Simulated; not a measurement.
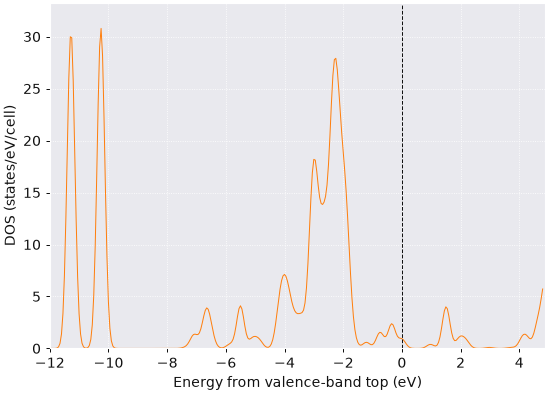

Density of states of KTlCl₃, space group Fm-3m, 10 atoms in the cell. DFT, r2SCAN+rVV10, plane waves, PAW, no spin polarisation, 4×4×4 k mesh, 500 eV cutoff. Energies are counted from the top of the valence band. The curve is built from the levels of the k mesh with Gaussians 0.3 eV wide, which also blur the band edges.

There is a gap; over the k points computed it is 0.97 eV (indirect; the smallest direct gap is 1.58 eV). The upper group of valence states starts about 7.4 eV under the valence-band top, with a gap beneath it; it holds about 38 electrons a cell.

Spin-orbit coupling is left out, which matters for Tl.

The r2SCAN+rVV10 single point behind this (10 atoms in its input) took 32 s of wall time on 4 threads of Intel Xeon at 2.5 GHz (Skylake/Cascade Lake), with a peak memory of 1.9 GiB. The host was shared, and the program was a development build.
